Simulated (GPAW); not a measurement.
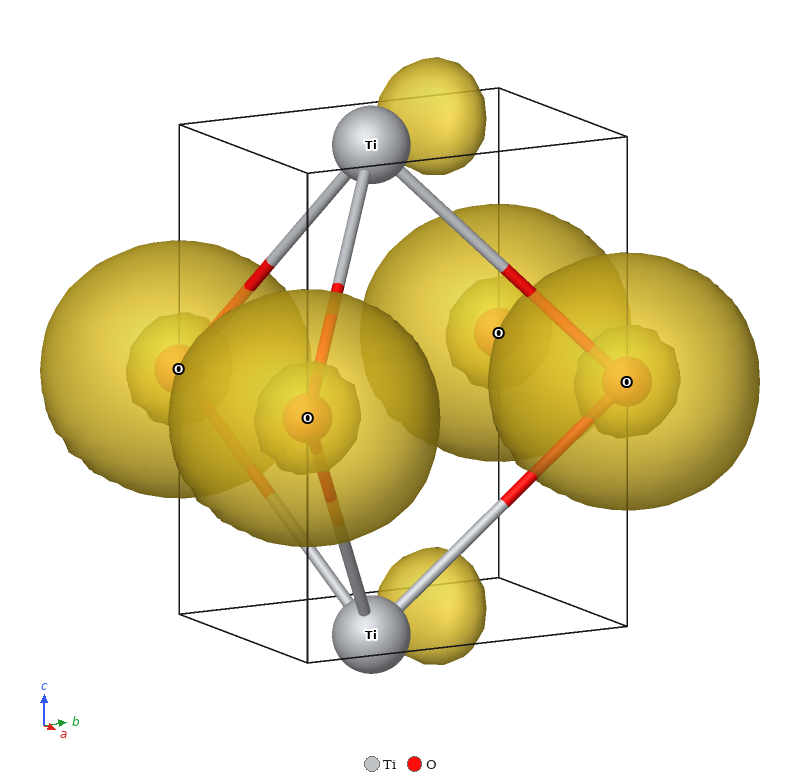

The picture shows: TiO. Isosurface of the electron localisation function at 0.7 (yellow), seen slightly off an axis. Core shells and regions of very low density are left out. Sticks mark near contacts.

Space group P-6m2.

Theory: Kohn-Sham DFT of a periodic cell, vdW-DF2, GPAW PAW data sets (gpaw-data 1.2.1) (GPAW).

Core electrons are frozen (PAW), and the valence fields are smoothed inside the atomic spheres.

> What do the ELF domains correspond to?

The ELF exceeds this value in one region wrapped around O (its valence shell) and one pocket between the atoms, centred on no nucleus (multi-centre or interstitial), counted in one cell of 2 atoms. Any copies at cell faces, edges or corners count once. Profiles from the grid: Ti–O (2.38 Å): the ELF is about 0.10 at the midpoint (no localised pair shows between them).

Time and hardware: the GPAW run behind this (2 atoms in its input) took 25 s (wall time) on one thread of Arm Neoverse V1. The host was shared with other jobs, which can slow a run.
